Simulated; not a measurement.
# Dielectric function of SrO

SrO (space group Fm3̄m, No. 225), with a = 5.133 Å. The response was computed with PBE and spin–orbit coupling, for independent particles, on a mesh of 10 × 10 × 10 k-points, with Gaussian lines of 0.17 eV full width.

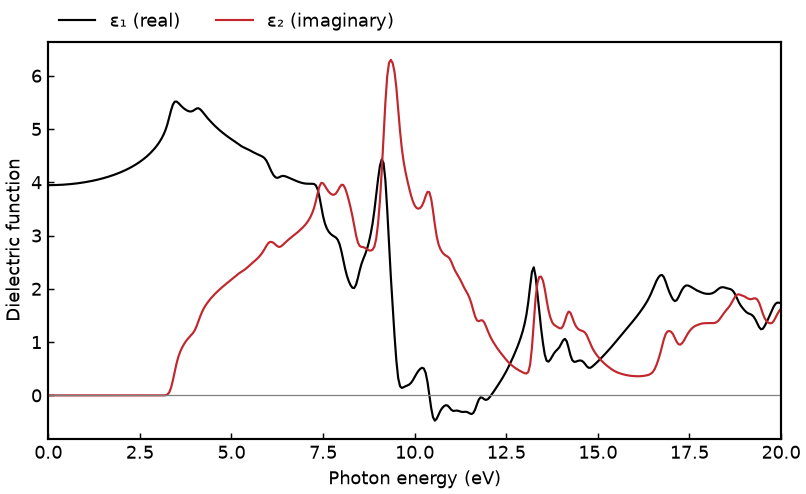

With the ions held still, the dielectric constant at zero frequency is 3.95; its root, 1.99, is the refractive index between the lattice vibrations and the gap. ε₂ is largest at 9.3 eV, where it reaches 6.30, with further clear peaks at 7.5, 13.4 and 18.8 eV. Between 10.4 and 12.1 eV ε₁ is negative; at normal incidence a surface reflects 18 to 29 % of that light. The smallest vertical gap on the mesh is 3.34 eV.

Small bumps, above all near the onset, can be left over from the k-mesh. Excitons are missing, so measured absorption is stronger near its onset. Local fields are left out too. The gap of PBE is as a rule too small: direct transitions that show just above it here may need more energy in the real crystal.

The run (SCF and optical response, PBE, spin-orbit, SrO, 2 atoms, k-mesh 8×8×8, cutoff 420 eV, dense mesh 10×10×10) took 17 s on 4 threads of Intel Xeon Platinum 8488C (Sapphire Rapids), shared host.
